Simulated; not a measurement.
## Molecular dynamics, with input and output: CH5BrGe (part 1 of 2)

CH5BrGe, computed with RKS PBE-d4/6-31G*.

The geometry comes from this level: PBE0-D4/def2-TZVP. Figures and captions count atoms from 1; the log counts them from 0 in places.

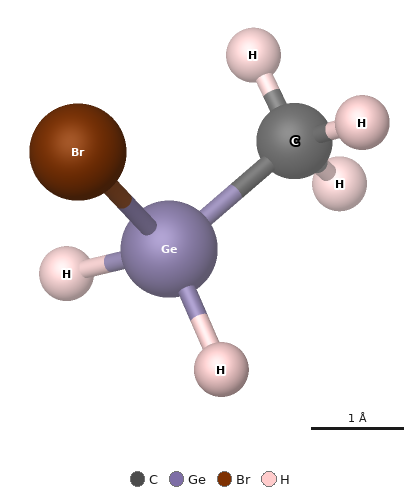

**Figure 1.** The starting structure (ball-and-stick view, seen at a tilt). Sticks mark near contacts.

**Results in brief**

```tsv
quantity	value
outcome	finished
mean temperature over the second half	127 K
trajectory	30 steps, 15 fs
ensemble	nve
temperature in the input	300 K
time step	0.5 fs
potential energy (last step)	−127647.7637 eV
mean-field energy (last step)	−127647.6110 eV
dispersion energy (last step)	−0.1527 eV
SCF solution under orbital rotations (last step)	stable
largest force (length of the vector) (last step)	1.122 eV/Å
dipole moment (last step)	2.41 D
hardware	4 threads of Arm Neoverse V2, 23 GiB of memory available, shared host
wall time	26 s (CPU time 94 s)
peak memory	0.15 GiB
```

**Notes**

So short a trajectory is not equilibrated.

**The input**
```yaml
crystal:
  periodic: [false, false, false]
  atoms:
    - {symbol: C, position_ang: [-0.618556, 0.789362, -0.358726]}
    - {symbol: Ge, position_ang: [0.446502, -0.762611, 0.115246]}
    - {symbol: Br, position_ang: [1.666829, -0.228992, 2.014374]}
    - {symbol: H, position_ang: [0.034178, 1.638901, -0.558645]}
    - {symbol: H, position_ang: [-1.290284, 1.041535, 0.461600]}
    - {symbol: H, position_ang: [-1.209218, 0.574283, -1.251441]}
    - {symbol: H, position_ang: [1.474777, -1.128974, -0.964924]}
    - {symbol: H, position_ang: [-0.412028, -1.980505, 0.486717]}
basis:
  gaussian: {orbitals: "6-31G*"}
hamiltonian: {xc: {name: PBE}, dispersion: d4}
md: {timestep: 0.5 fs, n_steps: 30, ensemble: nve, temperature: 300, initial_velocities: maxwell_boltzmann, seed: 196}
```

Command:
```bash
dft run in.yaml --threads 4 --pin off --events-out ev --progress --plain --max-ram 10444MiB
```

**Log**
```
Functional definition: PBE
  name "PBE"
  cite "Perdew, Burke & Ernzerhof, Phys. Rev. Lett. 77, 3865 (1996) doi:10.1103/PhysRevLett.77.3865"
  parent pbe
  parameter kappa = 0.804
  parameter beta = 0.06672455060314922
  exchange = pbe_x(kappa = kappa, mu = beta*pi^2/3)
  correlation = pbe_c(beta = beta)
1108 factors; their error is unknown
mean field evaluation 1: about -127642.0244 eV, gradient 5.2e1 eV
mean field evaluation 2: about -127633.5328 eV, gradient 7.3e1 eV
mean field evaluation 4: about -127647.7625 eV, gradient 2.9e0 eV
mean field evaluation 8: about -127647.7861 eV, gradient 3.7e-2 eV
mean field evaluation 16: about -127647.7542 eV, gradient 4.9e-5 eV
mean field -127647.75420954 eV, -4690.9684444451 hartree, gradient 4.9e-5 eV, S^2 0.000000; 0 other end points of the search recorded, 0 dependent functions left out
the calculation of the forces begins
reference -127647.75424230 eV, -4690.9684456490 hartree; 39, 39 occupied and 56, 56 virtual orbitals, 1108 factors
md step     0: t =     0.00 fs  T =   300.0 K  F+E_penalty+E_count = -127647.90618077 eV  E_kin = 0.232668 eV  conserved = -127647.67351277 eV  (25 SCF iters)
these checks for a lower state are left out or cut short: starts, cluster_reference, orbital_swaps, neighbouring_geometries, increment
1108 factors; their error is unknown
mean field -127647.74893225 eV, -4690.9682505085 hartree, gradient 1.0e-5 eV, S^2 0.000000; 0 other end points of the search recorded, 0 dependent functions left out
the calculation of the forces begins
reference -127647.74896500 eV, -4690.9682517119 hartree; 39, 39 occupied and 56, 56 virtual orbitals, 1108 factors
md step     1: t =     0.50 fs  T =   293.3 K  F+E_penalty+E_count = -127647.90088644 eV  E_kin = 0.227487 eV  conserved = -127647.67339952 eV  (28 SCF iters)
[... from here on the SCF iterations and repeated set-up lines of each step are left out, up to the last step ...]
md step     2: t =     1.00 fs  T =   276.7 K  F+E_penalty+E_count = -127647.88778920 eV  E_kin = 0.214616 eV  conserved = -127647.67317300 eV  (28 SCF iters)
md step     3: t =     1.50 fs  T =   254.6 K  F+E_penalty+E_count = -127647.87037861 eV  E_kin = 0.197456 eV  conserved = -127647.67292253 eV  (27 SCF iters)
md step     4: t =     2.00 fs  T =   231.8 K  F+E_penalty+E_count = -127647.85250445 eV  E_kin = 0.179758 eV  conserved = -127647.67274667 eV  (27 SCF iters)
md step     5: t =     2.50 fs  T =   211.7 K  F+E_penalty+E_count = -127647.83687902 eV  E_kin = 0.164177 eV  conserved = -127647.67270199 eV  (27 SCF iters)
md step     6: t =     3.00 fs  T =   195.3 K  F+E_penalty+E_count = -127647.82422953 eV  E_kin = 0.151458 eV  conserved = -127647.67277162 eV  (28 SCF iters)
md step     7: t =     3.50 fs  T =   181.3 K  F+E_penalty+E_count = -127647.81352673 eV  E_kin = 0.140642 eV  conserved = -127647.67288510 eV  (29 SCF iters)
md step     8: t =     4.00 fs  T =   167.7 K  F+E_penalty+E_count = -127647.80302948 eV  E_kin = 0.130065 eV  conserved = -127647.67296479 eV  (28 SCF iters)
md step     9: t =     4.50 fs  T =   152.8 K  F+E_penalty+E_count = -127647.79146235 eV  E_kin = 0.118497 eV  conserved = -127647.67296579 eV  (28 SCF iters)
md step    10: t =     5.00 fs  T =   136.5 K  F+E_penalty+E_count = -127647.77872542 eV  E_kin = 0.105837 eV  conserved = -127647.67288835 eV  (28 SCF iters)
md step    11: t =     5.50 fs  T =   120.1 K  F+E_penalty+E_count = -127647.76593931 eV  E_kin = 0.093176 eV  conserved = -127647.67276284 eV  (28 SCF iters)
md step    12: t =     6.00 fs  T =   106.2 K  F+E_penalty+E_count = -127647.75500324 eV  E_kin = 0.082372 eV  conserved = -127647.67263114 eV  (28 SCF iters)
md step    13: t =     6.50 fs  T =    97.3 K  F+E_penalty+E_count = -127647.74795652 eV  E_kin = 0.075426 eV  conserved = -127647.67253029 eV  (28 SCF iters)
md step    14: t =     7.00 fs  T =    95.3 K  F+E_penalty+E_count = -127647.74638185 eV  E_kin = 0.073894 eV  conserved = -127647.67248754 eV  (28 SCF iters)
md step    15: t =     7.50 fs  T =   101.1 K  F+E_penalty+E_count = -127647.75095860 eV  E_kin = 0.078440 eV  conserved = -127647.67251891 eV  (28 SCF iters)
md step    16: t =     8.00 fs  T =   114.2 K  F+E_penalty+E_count = -127647.76119777 eV  E_kin = 0.088569 eV  conserved = -127647.67262879 eV  (28 SCF iters)
md step    17: t =     8.50 fs  T =   132.2 K  F+E_penalty+E_count = -127647.77536965 eV  E_kin = 0.102561 eV  conserved = -127647.67280817 eV  (28 SCF iters)
md step    18: t =     9.00 fs  T =   151.7 K  F+E_penalty+E_count = -127647.79065775 eV  E_kin = 0.117626 eV  conserved = -127647.67303190 eV  (26 SCF iters)
md step    19: t =     9.50 fs  T =   168.0 K  F+E_penalty+E_count = -127647.80358555 eV  E_kin = 0.130331 eV  conserved = -127647.67325481 eV  (28 SCF iters)
md step    20: t =    10.00 fs  T =   177.1 K  F+E_penalty+E_count = -127647.81074277 eV  E_kin = 0.137326 eV  conserved = -127647.67341696 eV  (28 SCF iters)
md step    21: t =    10.50 fs  T =   175.7 K  F+E_penalty+E_count = -127647.80972689 eV  E_kin = 0.136269 eV  conserved = -127647.67345789 eV  (28 SCF iters)
md step    22: t =    11.00 fs  T =   163.4 K  F+E_penalty+E_count = -127647.80006441 eV  E_kin = 0.126723 eV  conserved = -127647.67334120 eV  (28 SCF iters)
md step    23: t =    11.50 fs  T =   142.7 K  F+E_penalty+E_count = -127647.78372971 eV  E_kin = 0.110647 eV  conserved = -127647.67308244 eV  (28 SCF iters)
md step    24: t =    12.00 fs  T =   118.8 K  F+E_penalty+E_count = -127647.76486126 eV  E_kin = 0.092102 eV  conserved = -127647.67275910 eV  (27 SCF iters)
md step    25: t =    12.50 fs  T =    98.1 K  F+E_penalty+E_count = -127647.74853474 eV  E_kin = 0.076045 eV  conserved = -127647.67249017 eV  (28 SCF iters)
md step    26: t =    13.00 fs  T =    85.8 K  F+E_penalty+E_count = -127647.73894337 eV  E_kin = 0.066564 eV  conserved = -127647.67237957 eV  (28 SCF iters)
md step    27: t =    13.50 fs  T =    84.3 K  F+E_penalty+E_count = -127647.73781954 eV  E_kin = 0.065359 eV  conserved = -127647.67246093 eV  (28 SCF iters)
md step    28: t =    14.00 fs  T =    91.9 K  F+E_penalty+E_count = -127647.74392610 eV  E_kin = 0.071246 eV  conserved = -127647.67268007 eV  (28 SCF iters)
md step    29: t =    14.50 fs  T =   104.3 K  F+E_penalty+E_count = -127647.75386001 eV  E_kin = 0.080928 eV  conserved = -127647.67293208 eV  (28 SCF iters)
these checks for a lower state are left out or cut short: starts, cluster_reference, orbital_swaps, neighbouring_geometries, increment
1108 factors; their error is unknown
mean field -127647.61095088 eV, -4690.9631797864 hartree, gradient 1.2e-5 eV, S^2 0.000000; 0 other end points of the search recorded, 0 dependent functions left out
the calculation of the forces begins
reference -127647.61098374 eV, -4690.9631809942 hartree; 39, 39 occupied and 56, 56 virtual orbitals, 1108 factors
1108 factors; their error is unknown
mean field evaluation 256: about -127647.6109 eV, gradient 1.8e-1 eV
mean field -127647.61095088 eV, -4690.9631797864 hartree, gradient 1.2e-5 eV, S^2 0.000000; 1 other end points of the search recorded, 0 dependent functions left out
the calculation of the forces begins
reference -127647.61098374 eV, -4690.9631809942 hartree; 39, 39 occupied and 56, 56 virtual orbitals, 1108 factors
md step    30: t =    15.00 fs  T =   116.7 K  F+E_penalty+E_count = -127647.76363848 eV  E_kin = 0.090519 eV  conserved = -127647.67311941 eV  (26 SCF iters)
```

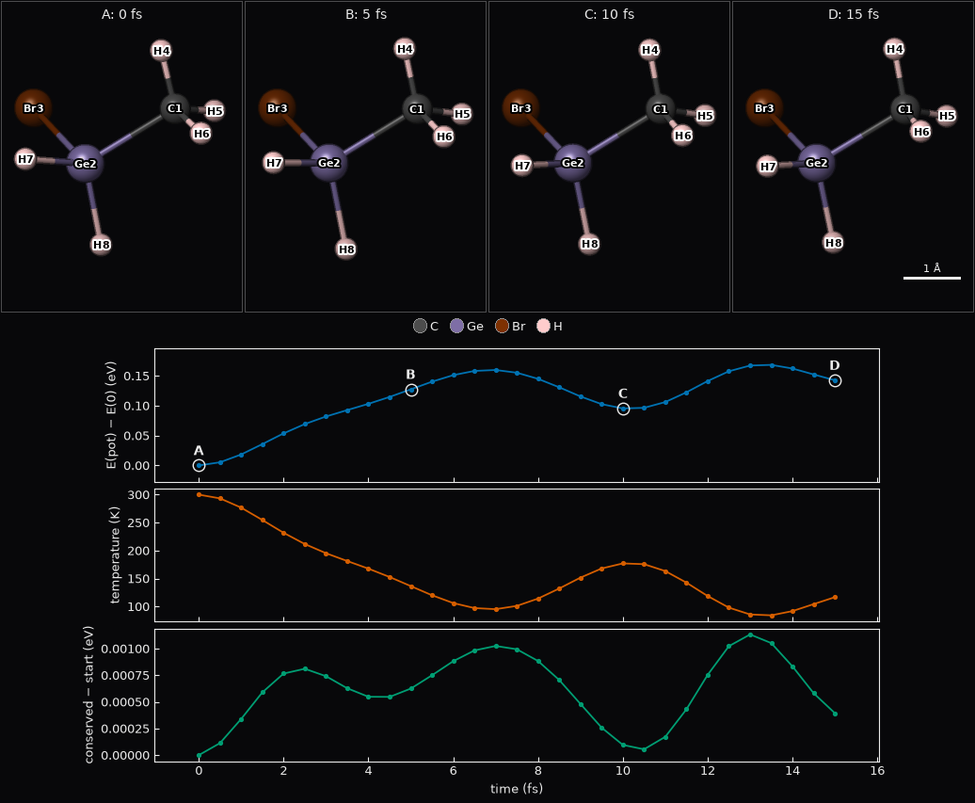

**Figure 2.** Frames of the molecular dynamics (ball-and-stick, seen at a tilt) above the curves, on which the letters mark them. The trajectory kept here has 31 frames over 15 fs. The temperature starts at 300 K, ranges from 84 to 300 K and averages 127 K over the second half. The potential energy ends 0.143 eV above its first value. The conserved quantity stays within 0.0011 eV. After an unweighted best fit of the last frame on the first, the root-mean-square displacement is 0.13 Å, and H7 has moved furthest (0.24 Å).

```
Total energy: -127647.76367134 eV, -4690.9687921601 hartree
Atom 0 at    -0.610624     0.766415    -0.353475 Å, force     0.508177     0.764044    -0.646156 eV/Å
Atom 1 at     0.447891    -0.755398     0.119854 Å, force     0.022498     0.027005    -0.135037 eV/Å
Atom 2 at     1.665638    -0.230864     2.012161 Å, force     0.426106     0.036434     0.277681 eV/Å
Atom 3 at     0.009586     1.675554    -0.516929 Å, force    -0.091110    -0.303668     0.298921 eV/Å
Atom 4 at    -1.349392     0.955018     0.422608 Å, force    -0.493236     0.131314    -0.052439 eV/Å
Atom 5 at    -1.006740     0.518914    -1.352486 Å, force    -0.563498     0.042155     0.179023 eV/Å
Atom 6 at     1.251095    -1.165974    -1.111590 Å, force     0.625860    -0.119154    -0.178198 eV/Å
Atom 7 at    -0.407334    -1.936198     0.512542 Å, force    -0.434798    -0.578130     0.256204 eV/Å
Dipole moment:    -0.310196     0.056979    -0.390079 e Å
```

**Trajectory as extended XYZ (Å, eV, eV/Å), 31 frames, from step=0 to step=30**
```
8
Properties=species:S:1:pos:R:3:forces:R:3 step=0 time_fs=0.0 energy=-127647.90618 temperature=300.0
C    -0.6186    0.7894   -0.3587    0.0245  -0.0459   0.0049
Ge    0.4465   -0.7626    0.1152   -0.0930   0.0068  -0.1171
Br    1.6668   -0.2290    2.0144    0.2228   0.0808   0.3370
H     0.0342    1.6389   -0.5586    0.2179   0.2730  -0.0640
H    -1.2903    1.0415    0.4616   -0.2167   0.0770   0.2707
H    -1.2092    0.5743   -1.2514   -0.1901  -0.0804  -0.2939
H     1.4748   -1.1290   -0.9649    0.1834  -0.0806  -0.1966
H    -0.4120   -1.9805    0.4867   -0.1489  -0.2305   0.0591
8
Properties=species:S:1:pos:R:3:forces:R:3 step=1 time_fs=0.5 energy=-127647.90089 temperature=293.3
C    -0.6166    0.7873   -0.3580    0.2887   0.0371  -0.1776
Ge    0.4466   -0.7619    0.1155   -0.1598  -0.2085  -0.1107
Br    1.6666   -0.2291    2.0142    0.2345   0.0760   0.3291
H     0.0372    1.6431   -0.5520    0.1115   0.1467  -0.0741
H    -1.2937    1.0358    0.4449   -0.4078   0.1637   0.6053
H    -1.2100    0.5680   -1.2436   -0.1884  -0.0846  -0.4524
H     1.4646   -1.1317   -0.9792    0.1553  -0.0640  -0.1311
H    -0.4194   -1.9897    0.4899   -0.0340  -0.0665   0.0115
8
Properties=species:S:1:pos:R:3:forces:R:3 step=2 time_fs=1.0 energy=-127647.88779 temperature=276.7
C    -0.6145    0.7852   -0.3573    0.5125   0.1339  -0.3489
Ge    0.4468   -0.7612    0.1158   -0.2162  -0.4198  -0.1132
Br    1.6665   -0.2292    2.0140    0.2461   0.0714   0.3214
H     0.0406    1.6476   -0.5455   -0.0020   0.0118  -0.0823
H    -1.2981    1.0304    0.4297   -0.5712   0.2385   0.8935
H    -1.2111    0.5615   -1.2369   -0.1669  -0.0817  -0.5780
H     1.4548   -1.1346   -0.9939    0.1217  -0.0447  -0.0583
H    -0.4268   -1.9990    0.4932    0.0760   0.0906  -0.0341
8
Properties=species:S:1:pos:R:3:forces:R:3 step=3 time_fs=1.5 energy=-127647.87038 temperature=254.6
C    -0.6124    0.7832   -0.3567    0.6543   0.2401  -0.4834
Ge    0.4469   -0.7605    0.1161   -0.2612  -0.6215  -0.1241
Br    1.6663   -0.2292    2.0138    0.2575   0.0668   0.3139
H     0.0439    1.6521   -0.5393   -0.1128  -0.1192  -0.0905
H    -1.3038    1.0256    0.4166   -0.6783   0.2914   1.1025
H    -1.2127    0.5549   -1.2315   -0.1223  -0.0693  -0.6616
H     1.4453   -1.1376   -1.0086    0.0855  -0.0238   0.0192
H    -0.4341   -2.0081    0.4963    0.1773   0.2356  -0.0761
8
Properties=species:S:1:pos:R:3:forces:R:3 step=4 time_fs=2.0 energy=-127647.85250 temperature=231.8
C    -0.6101    0.7812   -0.3562    0.6810   0.3515  -0.5604
Ge    0.4470   -0.7599    0.1164   -0.2945  -0.8092  -0.1418
Br    1.6661   -0.2293    2.0136    0.2687   0.0625   0.3068
H     0.0469    1.6564   -0.5332   -0.2124  -0.2356  -0.1001
H    -1.3112    1.0215    0.4061   -0.7053   0.3145   1.2085
H    -1.2146    0.5480   -1.2277   -0.0539  -0.0464  -0.6986
H     1.4359   -1.1406   -1.0233    0.0490  -0.0020   0.0987
H    -0.4409   -2.0167    0.4993    0.2674   0.3648  -0.1131
8
Properties=species:S:1:pos:R:3:forces:R:3 step=5 time_fs=2.5 energy=-127647.83688 temperature=211.7
C    -0.6077    0.7793   -0.3558    0.5765   0.4631  -0.5705
Ge    0.4471   -0.7592    0.1166   -0.3167  -0.9799  -0.1649
Br    1.6660   -0.2294    2.0135    0.2797   0.0584   0.3002
H     0.0495    1.6601   -0.5274   -0.2942  -0.3290  -0.1120
H    -1.3202    1.0182    0.3986   -0.6403   0.3047   1.2031
H    -1.2166    0.5411   -1.2256    0.0357  -0.0128  -0.6888
H     1.4267   -1.1437   -1.0378    0.0147   0.0197   0.1775
H    -0.4471   -2.0244    0.5020    0.3446   0.4759  -0.1445
8
Properties=species:S:1:pos:R:3:forces:R:3 step=6 time_fs=3.0 energy=-127647.82423 temperature=195.3
C    -0.6052    0.7775   -0.3555    0.3458   0.5675  -0.5174
Ge    0.4472   -0.7586    0.1169   -0.3289  -1.1313  -0.1917
Br    1.6659   -0.2295    2.0133    0.2905   0.0545   0.2942
H     0.0513    1.6630   -0.5219   -0.3536  -0.3937  -0.1265
H    -1.3308    1.0156    0.3939   -0.4874   0.2645   1.0954
H    -1.2185    0.5341   -1.2251    0.1414   0.0301  -0.6372
H     1.4176   -1.1467   -1.0519   -0.0157   0.0407   0.2530
H    -0.4524   -2.0309    0.5044    0.4080   0.5677  -0.1698
8
Properties=species:S:1:pos:R:3:forces:R:3 step=7 time_fs=3.5 energy=-127647.81353 temperature=181.3
C    -0.6026    0.7758   -0.3553    0.0124   0.6561  -0.4162
Ge    0.4473   -0.7580    0.1172   -0.3323  -1.2617  -0.2204
Br    1.6657   -0.2295    2.0132    0.3010   0.0510   0.2886
H     0.0523    1.6650   -0.5167   -0.3881  -0.4261  -0.1435
H    -1.3426    1.0136    0.3918   -0.2654   0.2010   0.9091
H    -1.2201    0.5272   -1.2262    0.2559   0.0801  -0.5522
H     1.4084   -1.1496   -1.0653   -0.0406   0.0602   0.3233
H    -0.4568   -2.0361    0.5064    0.4572   0.6396  -0.1888
```
